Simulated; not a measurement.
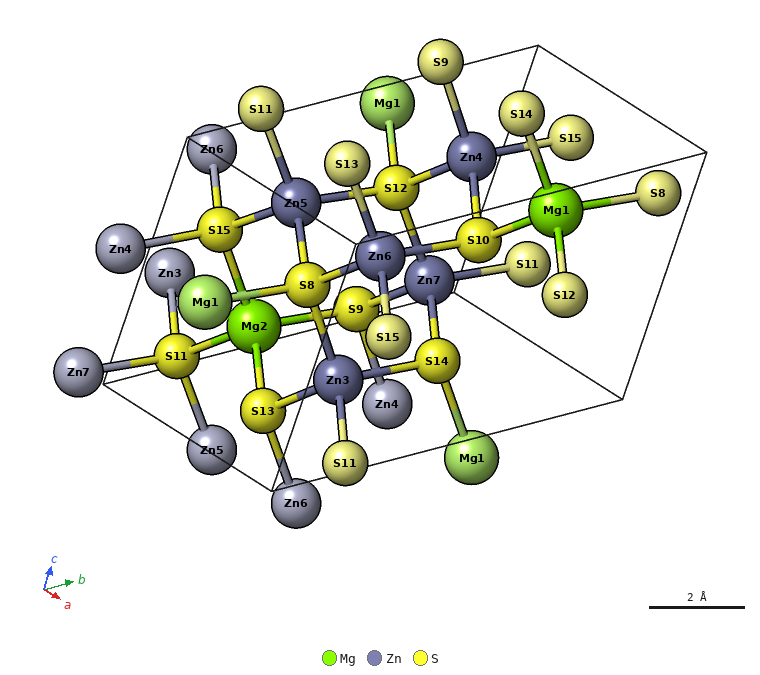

Fig. 1: The input geometry (ball-and-stick view of the cell of the calculation, seen slightly off an axis; neighbours outside the cell are drawn fainter; atoms are numbered from 1 in the order of the input). Near neighbours in the crystal (not all of them lie inside the picture): Mg has 4 S at 2.44 Å; Zn has 4 S at 2.37 Å; S has 1 Mg at 2.44 Å and 3 Zn at 2.37 Å; S has 1 Mg at 2.44 Å and 2 Zn at 2.37 Å.

# Mg2Zn5S8 (charge −2): geometry relaxation (part 1 of 2)

- system: Mg2Zn5S8 (defect cell, 15 atoms in the cell, total charge −2)
- method: DFT PBE, scalar-relativistic, plane waves, PAW, no spin polarisation

The structure derives from a Materials Project entry. It belongs to a series of runs on one base structure; here: Zn vacancy after atom 4 has jumped, atoms relaxed. Figures and captions count atoms from 1; the log counts them from 0 in places.

## Input
```yaml
crystal:
  lattice:
    - [-5.5067264442, 5.5067264442, 0.0]
    - [0.0, 5.5067264442, -5.5067264442]
    - [-5.5067264442, 0.0, -5.5067264442]
  atoms:
    - { symbol: Mg, position: [0.75, 0.75, 0.75] }
    - { symbol: Mg, position: [0.25, 0.25, 0.25] }
    - { symbol: Zn, position: [0.75, 0.25, 0.25] }
    - { symbol: Zn, position: [0.25, 0.75, 0.75] }
    - { symbol: Zn, position: [0.25, 0.25, 0.75] }
    - { symbol: Zn, position: [0.75, 0.25, 0.75] }
    - { symbol: Zn, position: [0.25, 0.75, 0.25] }
    - { symbol: S, position: [0.6220439358, 0.1338681927, 0.6220439358] }
    - { symbol: S, position: [0.1220439358, 0.6338681927, 0.1220439358] }
    - { symbol: S, position: [0.6220439358, 0.6220439358, 0.6220439358] }
    - { symbol: S, position: [0.1220439358, 0.1220439358, 0.1220439358] }
    - { symbol: S, position: [0.1338681927, 0.6220439358, 0.6220439358] }
    - { symbol: S, position: [0.6338681927, 0.1220439358, 0.1220439358] }
    - { symbol: S, position: [0.6220439358, 0.6220439358, 0.1338681927] }
    - { symbol: S, position: [0.1220439358, 0.1220439358, 0.6338681927] }
total_charge: -2
basis:
  ecutwfc: 420
kpoints:
  mp_grid: { grid: [4, 4, 4] }
hamiltonian:
  xc: pbe
scf:
  occupations: { method: gaussian, width: 0.05 }
output:
  forces: true
  stress: true
  eigenvalues: true
  write_density: true
  write_potential: true
  elf: true
  volumetric_format: npy
relax:
  adjacent_minimum: "off"
  f_tol: 0.02
  max_steps: 50
```

Hardware: 4 threads of Arm Neoverse V1, 24 GiB of memory available, shared host.

Command:
```bash
dft run input.yaml --threads 4 --pin off --max-ram 9216MiB --backend cpu --events-out ev --progress --plain --runs-dir out
```

## The program's output
```
Warning: output.stress: scf.convergence.dr2_threshold = 1e-7 eV (the SCF's general default) is looser than the 1.5e-9 eV advised for a printed stress (1e-10 eV for each atom of the cell: 15). What an SCF threshold leaves in a stress goes as its square root, and in the free energy as the threshold itself, and one threshold admits the most on a small cell: of the crystals measured, under no hybrid functional and no lock of the moments, on runs that ended without the residual-converged pass, on stresses that held no estimate of that error, the worst erred by over 100 MPa in a component at 1e-7 eV an atom and by under 5 at 1e-10. Every solve of this run answers to scf.convergence.dr2_threshold, and the tensor of one is reported: a single SCF on the reported geometry and on this run's grids (its basis.xc_grid and basis.ecutrho_ratio typed), with scf.convergence.dr2_threshold at 1.5e-9 eV or tighter, prints it and tightens no other solve. Else set scf.convergence.dr2_threshold to 1.5e-9 eV or tighter. The threshold is an SCF's pass mark: one that does not reach it within its budget of iterations ends unconverged, or closes short of it on a stop that the run arms, and scf.convergence.dr2_threshold's page says what that costs each kind of run
Engine: dft, aarch64-unknown-linux-gnu
Pseudopotentials: kind: paw
Pseudopotential: Mg, paw, valence charge 10, recommended cutoff 420 eV (normal), Mg.paw
Pseudopotential: Zn, paw, valence charge 12, recommended cutoff 420 eV (normal), Zn.paw
Pseudopotential: S, paw, valence charge 6, recommended cutoff 420 eV (normal), S.paw
Functional definition: PBE
  parameter kappa = 0.804
  parameter beta = 0.06672455060314922
  exchange = pbe_x(kappa = kappa, mu = beta*pi^2/3)
  correlation = pbe_c(beta = beta)
Crystal: 15 atoms, lattice volume = 333.972 Å³
Basis set: ecut = 420 eV, 6423 PW (Γ), exchange–correlation on 108×108×108 points (8 copies of the dense FFT grid, shifted against one another)
Bands: 80, of which v1, the nominal top of the filled ones, is band 65 counted from 1 (64 counted from 0)
Symmetry: 8 space group operations
Space group: I-4m2 (ITA 119), of the structure as read, at distance tolerance 6.9e-5 Å
k-points: 13 of 64 (time reversal used)
Non-local potential: Mg, projectors of the file, l = 0: 3, l = 1: 2, l = 2: 1
Non-local potential: Zn, projectors of the file, l = 0: 2, l = 1: 2, l = 2: 3, l = 3: 1
Non-local potential: S, projectors of the file, l = 0: 2, l = 1: 2, l = 2: 2
PAW form: soft (Blöchl's): semilocal exchange-correlation on the pseudo side does not see the compensation charge
PAW one-centre angular grid: Mg, 110 points (default); XC on 64 Gauss nodes
PAW one-centre angular grid: Zn, 590 points (default); XC on 64 Gauss nodes
PAW one-centre angular grid: S, 110 points (default); XC on 64 Gauss nodes
Initial density: superposition of atomic densities (neutral atoms scaled as one to the charged cell's electrons: chi_scale 0, normalization atom), corrected by the library's trained network
Initial wavefunctions: pseudopotential atomic-orbital guess
Functional: x = pbe(κ = 0.804, μ = 0.2195149727645171), c = pbe(β = 0.06672455060314922)
SCF iter   1: F=—  HF=-27665.441283 eV  |F-HF|=—  |Δ(HF+E_count)|=         —  Δρ=6.29e-2  dr2=1.15e1  ethr=1.77e-3  ⟨swp⟩=8.5  Hψ=4964  notcnv=0  defer=9
preconditioner: auto → Resta (q_TF=auto, 2.331 Å⁻¹)  ε∞=6.4  [insulator: Δε(μ)=2.123 eV  Ē_g=9.373 eV  σ=0.050 eV  W_gap=1.00  n_scr=64 (ndim 8)  ℏωp=21.7 eV  f_vac=0.031  D(μ)=0.00/eV (n_scr^D=0)  ε∞_Penn≈6.4]
SCF iter   2: F=—  HF=-27662.540775 eV  |F-HF|=—  |Δ(HF+E_count)|=    2.90e0  Δρ=1.55e-2  dr2=1.14e0  ethr=1.77e-3  ⟨swp⟩=4.1  Hψ=2517  notcnv=0  defer=107
SCF iter   3: F=—  HF=-27661.827621 eV  |F-HF|=—  |Δ(HF+E_count)|=   7.13e-1  Δρ=9.81e-3  dr2=7.50e-1  ethr=8.78e-4  ⟨swp⟩=2.3  Hψ=1933  notcnv=0  defer=103
SCF iter   4: F=—  HF=-27661.634407 eV  |F-HF|=—  |Δ(HF+E_count)|=   1.93e-1  Δρ=3.73e-3  dr2=1.90e-1  ethr=5.77e-4  ⟨swp⟩=2.3  Hψ=1632  notcnv=0  defer=103
SCF iter   5: F=—  HF=-27661.579822 eV  |F-HF|=—  |Δ(HF+E_count)|=   5.46e-2  Δρ=1.10e-3  dr2=1.48e-2  ethr=1.46e-4  ⟨swp⟩=2.7  Hψ=1940  notcnv=0  defer=109
SCF iter   6: F=—  HF=-27661.576495 eV  |F-HF|=—  |Δ(HF+E_count)|=   3.33e-3  Δρ=7.40e-4  dr2=2.36e-3  ethr=1.14e-5  ⟨swp⟩=2.0  Hψ=1620  notcnv=0  defer=109
SCF iter   7: F=—  HF=-27661.576723 eV  |F-HF|=—  |Δ(HF+E_count)|=   2.28e-4  Δρ=7.34e-4  dr2=1.23e-3  ethr=1.81e-6  ⟨swp⟩=2.1  Hψ=1570  notcnv=0  defer=109
SCF iter   8: F=—  HF=-27661.576183 eV  |F-HF|=—  |Δ(HF+E_count)|=   5.39e-4  Δρ=1.45e-4  dr2=5.87e-5  ethr=9.43e-7  ⟨swp⟩=2.0  Hψ=1804  notcnv=0  defer=109
SCF iter   9: F=-27661.576223 eV  HF=-27661.576221 eV  |F-HF|=1.31e-6  |Δ(HF+E_count)|=   3.79e-5  Δρ=5.88e-5  dr2=8.95e-6  ethr=7.69e-9  ⟨swp⟩=18.4  Hψ=10417  notcnv=0
SCF 1 converged in 9 iterations: F = -27661.576223 eV  dr2 = 8.95e-6
  greatest PAW one-centre occupation: 1.000 electrons in one spin orbital (limit 2), on the Mg atom at site 1 (counted from 0), in its partial waves of l = 0
relax step   1: F+E_penalty+E_count = -27661.57622252 eV  Δ(F+E_penalty+E_count) = +0.000e0 eV  max|allowed force component| = 1.061e0 eV/Å  Δτ_max = 0.0000 Å  (9 SCF iters, dr2 threshold 1.00e-5 eV, accepted)
Initial density: handed on by an earlier stage of this run
Initial wavefunctions: those handed on with the density
iter 1 solved again at ethr=9.90e-5 eV; its pass at ethr=3.10e-3 eV (dr2=1.29e-1 eV) is discarded
SCF iter   1: F=—  HF=-27661.951125 eV  |F-HF|=—  |Δ(HF+E_count)|=         —  Δρ=5.02e-3  dr2=1.30e-1  ethr=9.90e-5  ⟨swp⟩=1.1  Hψ=3365  notcnv=0  defer=106
preconditioner: auto → Resta (q_TF=auto, 2.331 Å⁻¹)  ε∞=5.4  [insulator: Δε(μ)=1.493 eV  Ē_g=10.328 eV  σ=0.050 eV  W_gap=1.00  n_scr=64 (ndim 8)  ℏωp=21.7 eV  f_vac=0.019  D(μ)=0.00/eV (n_scr^D=0)  ε∞_Penn≈5.4]
SCF iter   2: F=—  HF=-27661.926838 eV  |F-HF|=—  |Δ(HF+E_count)|=   2.43e-2  Δρ=2.65e-3  dr2=4.56e-2  ethr=9.90e-5  ⟨swp⟩=2.0  Hψ=1188  notcnv=0  defer=106
SCF iter   3: F=—  HF=-27661.915352 eV  |F-HF|=—  |Δ(HF+E_count)|=   1.15e-2  Δρ=1.18e-3  dr2=7.04e-3  ethr=3.51e-5  ⟨swp⟩=2.0  Hψ=1681  notcnv=0  defer=106
SCF iter   4: F=—  HF=-27661.913587 eV  |F-HF|=—  |Δ(HF+E_count)|=   1.76e-3  Δρ=8.87e-4  dr2=2.38e-3  ethr=5.42e-6  ⟨swp⟩=2.2  Hψ=1840  notcnv=0  defer=101
SCF iter   5: F=—  HF=-27661.912632 eV  |F-HF|=—  |Δ(HF+E_count)|=   9.56e-4  Δρ=2.16e-4  dr2=2.19e-4  ethr=1.83e-6  ⟨swp⟩=2.0  Hψ=1540  notcnv=0  defer=101
SCF iter   6: F=-27661.912705 eV  HF=-27661.912694 eV  |F-HF|=1.17e-5  |Δ(HF+E_count)|=   6.19e-5  Δρ=5.78e-5  dr2=1.31e-5  ethr=5.42e-8  ⟨swp⟩=15.4  Hψ=9552  notcnv=0
SCF 2 converged in 6 iterations: F = -27661.912705 eV  dr2 = 1.31e-5
relax step   2: F+E_penalty+E_count = -27661.91270543 eV  Δ(F+E_penalty+E_count) = -3.365e-1 eV  max|allowed force component| = 5.015e-1 eV/Å  Δτ_max = 0.0846 Å  (6 SCF iters, dr2 threshold 7.04e-5 eV, accepted)
SCF iter   1: F=—  HF=-27661.991852 eV  |F-HF|=—  |Δ(HF+E_count)|=         —  Δρ=2.88e-3  dr2=3.42e-2  ethr=3.57e-4  ⟨swp⟩=4.5  Hψ=2552  notcnv=0  defer=106
preconditioner: auto → Resta (q_TF=auto, 2.331 Å⁻¹)  ε∞=5.4  [insulator: Δε(μ)=1.880 eV  Ē_g=10.346 eV  σ=0.050 eV  W_gap=1.00  n_scr=64 (ndim 8)  ℏωp=21.7 eV  f_vac=0.022  D(μ)=0.00/eV (n_scr^D=0)  ε∞_Penn≈5.4]
SCF iter   2: F=—  HF=-27661.986750 eV  |F-HF|=—  |Δ(HF+E_count)|=   5.10e-3  Δρ=1.56e-3  dr2=1.37e-2  ethr=2.63e-5  ⟨swp⟩=1.0  Hψ=1196  notcnv=0  defer=106
SCF iter   3: F=—  HF=-27661.983806 eV  |F-HF|=—  |Δ(HF+E_count)|=   2.94e-3  Δρ=7.01e-4  dr2=1.92e-3  ethr=1.05e-5  ⟨swp⟩=2.0  Hψ=1547  notcnv=0  defer=106
SCF iter   4: F=—  HF=-27661.983193 eV  |F-HF|=—  |Δ(HF+E_count)|=   6.13e-4  Δρ=4.21e-4  dr2=5.40e-4  ethr=1.48e-6  ⟨swp⟩=2.0  Hψ=1571  notcnv=0  defer=106
SCF iter   5: F=—  HF=-27661.983065 eV  |F-HF|=—  |Δ(HF+E_count)|=   1.28e-4  Δρ=1.18e-4  dr2=6.17e-5  ethr=4.16e-7  ⟨swp⟩=2.0  Hψ=1547  notcnv=0  defer=106
SCF iter   6: F=-27661.983085 eV  HF=-27661.983082 eV  |F-HF|=2.71e-6  |Δ(HF+E_count)|=   1.63e-5  Δρ=2.88e-5  dr2=3.89e-6  ethr=1.21e-8  ⟨swp⟩=17.2  Hψ=10516  notcnv=0
SCF 3 converged in 6 iterations: F = -27661.983085 eV  dr2 = 3.89e-6
relax step   3: F+E_penalty+E_count = -27661.98308451 eV  Δ(F+E_penalty+E_count) = -7.038e-2 eV  max|allowed force component| = 1.490e-1 eV/Å  Δτ_max = 0.0635 Å  (6 SCF iters, dr2 threshold 1.57e-5 eV, accepted)
SCF iter   1: F=—  HF=-27661.989318 eV  |F-HF|=—  |Δ(HF+E_count)|=         —  Δρ=7.58e-4  dr2=1.15e-3  ethr=2.13e-5  ⟨swp⟩=3.2  Hψ=2583  notcnv=0  defer=106
preconditioner: auto → Resta (q_TF=auto, 2.331 Å⁻¹)  ε∞=5.4  [insulator: Δε(μ)=1.959 eV  Ē_g=10.343 eV  σ=0.050 eV  W_gap=1.00  n_scr=64 (ndim 8)  ℏωp=21.7 eV  f_vac=0.020  D(μ)=0.00/eV (n_scr^D=0)  ε∞_Penn≈5.4]
SCF iter   2: F=—  HF=-27661.989301 eV  |F-HF|=—  |Δ(HF+E_count)|=   1.68e-5  Δρ=3.88e-4  dr2=2.88e-4  ethr=8.82e-7  ⟨swp⟩=2.4  Hψ=1563  notcnv=0  defer=106
SCF iter   3: F=—  HF=-27661.989361 eV  |F-HF|=—  |Δ(HF+E_count)|=   6.01e-5  Δρ=1.73e-4  dr2=6.82e-5  ethr=2.22e-7  ⟨swp⟩=2.0  Hψ=1623  notcnv=0  defer=106
SCF iter   4: F=—  HF=-27661.989335 eV  |F-HF|=—  |Δ(HF+E_count)|=   2.60e-5  Δρ=4.62e-5  dr2=1.10e-5  ethr=5.25e-8  ⟨swp⟩=2.0  Hψ=1564  notcnv=0  defer=106
SCF iter   5: F=-27661.989337 eV  HF=-27661.989336 eV  |F-HF|=1.46e-7  |Δ(HF+E_count)|=   1.29e-6  Δρ=1.62e-5  dr2=1.47e-6  ethr=1.51e-9  ⟨swp⟩=13.7  Hψ=8451  notcnv=0
SCF 4 converged in 5 iterations: F = -27661.989337 eV  dr2 = 1.47e-6
relax step   4: F+E_penalty+E_count = -27661.98933654 eV  Δ(F+E_penalty+E_count) = -6.252e-3 eV  max|allowed force component| = 5.724e-2 eV/Å  Δτ_max = 0.0171 Å  (5 SCF iters, dr2 threshold 1.96e-6 eV, accepted)
SCF iter   1: F=—  HF=-27661.990087 eV  |F-HF|=—  |Δ(HF+E_count)|=         —  Δρ=4.27e-4  dr2=2.73e-4  ethr=2.16e-6  ⟨swp⟩=3.1  Hψ=2408  notcnv=0  defer=101
preconditioner: auto → Resta (q_TF=auto, 2.331 Å⁻¹)  ε∞=5.4  [insulator: Δε(μ)=1.965 eV  Ē_g=10.339 eV  σ=0.050 eV  W_gap=1.00  n_scr=64 (ndim 8)  ℏωp=21.7 eV  f_vac=0.020  D(μ)=0.00/eV (n_scr^D=0)  ε∞_Penn≈5.4]
SCF iter   2: F=—  HF=-27661.990122 eV  |F-HF|=—  |Δ(HF+E_count)|=   3.57e-5  Δρ=2.21e-4  dr2=7.26e-5  ethr=2.10e-7  ⟨swp⟩=1.4  Hψ=1224  notcnv=0  defer=101
SCF iter   3: F=—  HF=-27661.990150 eV  |F-HF|=—  |Δ(HF+E_count)|=   2.74e-5  Δρ=3.33e-5  dr2=4.73e-6  ethr=5.59e-8  ⟨swp⟩=2.0  Hψ=1732  notcnv=0  defer=101
SCF iter   4: F=—  HF=-27661.990152 eV  |F-HF|=—  |Δ(HF+E_count)|=   2.53e-6  Δρ=3.42e-5  dr2=2.63e-6  ethr=3.63e-9  ⟨swp⟩=2.0  Hψ=1576  notcnv=0  defer=101
SCF iter   5: F=—  HF=-27661.990151 eV  |F-HF|=—  |Δ(HF+E_count)|=   1.23e-6  Δρ=8.44e-6  dr2=2.35e-7  ethr=2.02e-9  ⟨swp⟩=2.0  Hψ=1543  notcnv=0  defer=101
SCF iter   6: F=-27661.990151 eV  HF=-27661.990151 eV  |F-HF|=1.21e-8  |Δ(HF+E_count)|=   9.11e-8  Δρ=1.99e-6  dr2=2.41e-8  ethr=7.69e-11  ⟨swp⟩=13.5  Hψ=6962  notcnv=0
SCF 5 converged in 6 iterations: F = -27661.990151 eV  dr2 = 2.41e-8
relax step   5: F+E_penalty+E_count = -27661.99015111 eV  Δ(F+E_penalty+E_count) = -8.146e-4 eV  max|allowed force component| = 1.652e-2 eV/Å  Δτ_max = 0.0111 Å  (6 SCF iters, accepted)
```

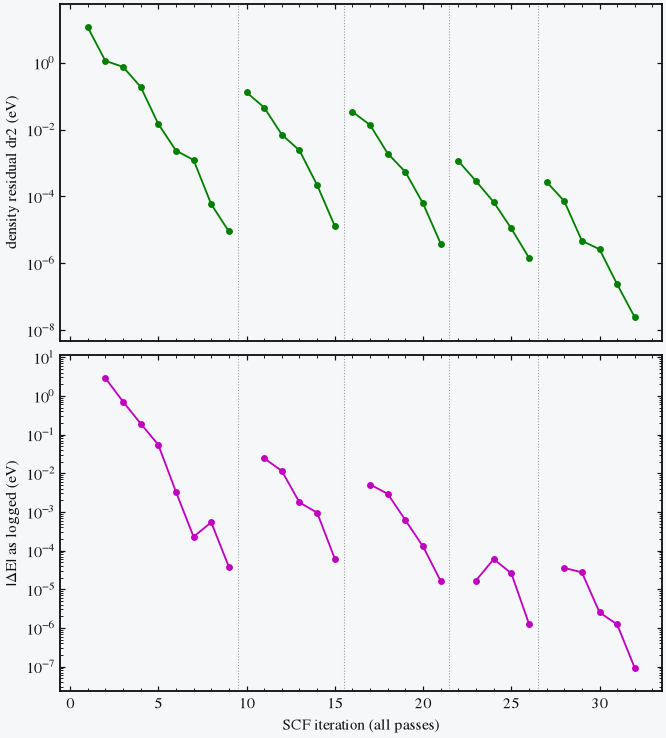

Fig. 2: Convergence of the self-consistent field: density residual dr2 and size of the energy change against the SCF iteration. The dotted lines part the SCF passes of the relaxation: geometry steps, rejected trials and re-solves on a re-selected basis. The 5 passes take 5 to 9 iterations each, 32 in all.

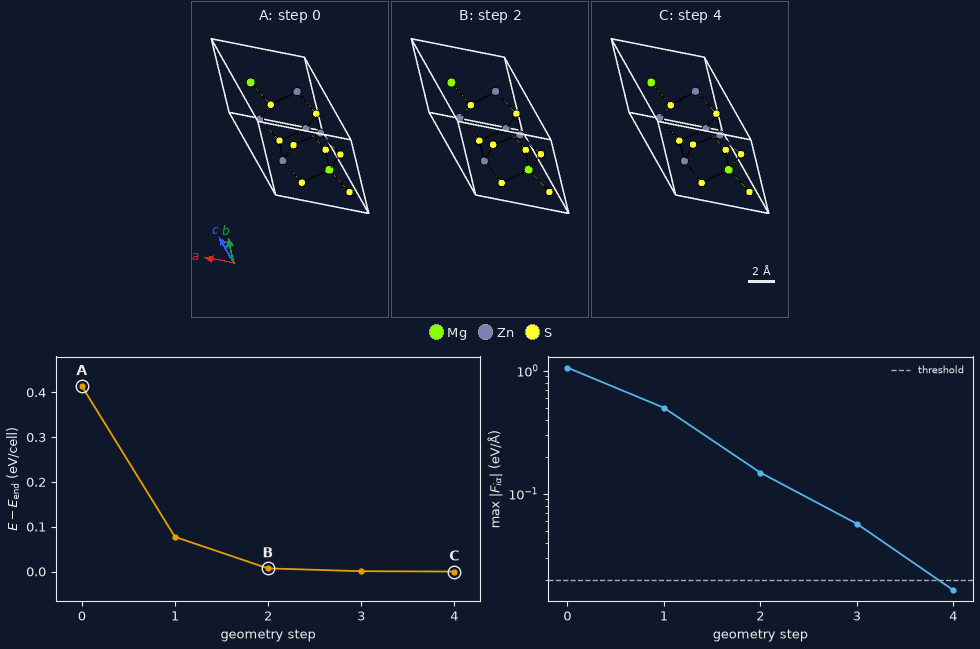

Fig. 3: Frames of the relaxation (ball-and-stick view of the cell of the calculation, seen at an oblique angle) above the curves, on which the letters mark them (the first geometry is step 0 here and step 1 in the log).

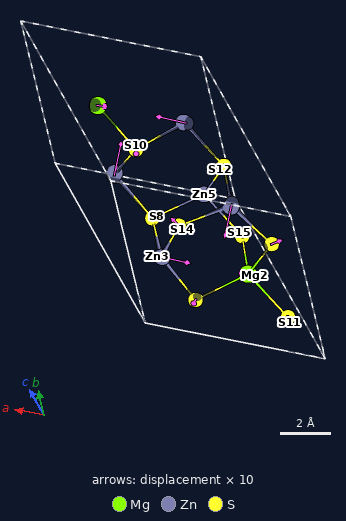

Fig. 4: Start (faint) and end (solid) with the displacements as pink arrows, magnified 10 times (ball-and-stick view of the cell of the calculation, seen at an oblique angle). After 4 geometry steps the energy has fallen by 0.414 eV per cell of the calculation. Largest force component: 1.1 eV/Å at the start, 0.017 eV/Å at the end. The largest moves, 0.15 Å, are those of Zn3, Zn4, Zn6 and Zn7. By element the largest moves are Zn 0.15 Å, Mg 0.09 Å, S 0.06 Å. The lattice vectors keep their values. Among the contacts that change: Zn3–S11 2.366 → 2.454 Å, Zn3–S13 2.366 → 2.312 Å, Mg1–S12 2.441 → 2.487 Å, Mg1–S10 2.441 → 2.404 Å. Among the angles that change: S9–Zn7–S14 110.8° → 119.8°, S9–Mg2–S13 109.5° → 116.0°, S11–Zn7–S12 110.8° → 104.3°. (Atoms are counted from 1 in the order of the input.)

```
SCF converged after 6 iterations
Free energy (F): -27661.990151 eV
Harris-Foulkes:  -27661.990151 eV  (|F-HF|=1.21e-8)
Internal energy: -27661.990151 eV  (E = F + TS)
E sigma→0 (E₀):  -27661.990151 eV
Fermi energy:    5.477382 eV
--- Per-component energies (eV) ---
  E_band       = -823.140449
  E_kinetic    = 1680.443849
  E_local      = -14986.100728  (includes V_loc(G=0)·N_el)
  E_nonlocal   = 3495.500128
  E_hartree    = 6063.716562
  E_xc         = -1536.947318
  E_vxc        = -1054.788101  (∫ρ·V_xc dr)
  E_paw        = -14530.763413  (= ΣΔE_a)
  E_vpaw       = -2085.624382  (= ΣTr[D̂ρ^β])
  E_aug_tail   = -0.001745  (compensation charges beyond the density's cutoff)
  E_ewald      = -7847.837486
  E_smearing   = -0.000000  (= −TS)
  E_closure    = -0.000000  (closes the sum)
  E_deformation_potential = -21.064535  (in the stress; not in F)
  Σ components = -27661.990151   (vs F -27661.990151, Δ=0.00e0)
```

Timing: the PBE relaxation behind this (15 atoms in its input) took 58 s on 4 threads of Arm Neoverse V1. The machine was shared with other jobs. The program was a development build.
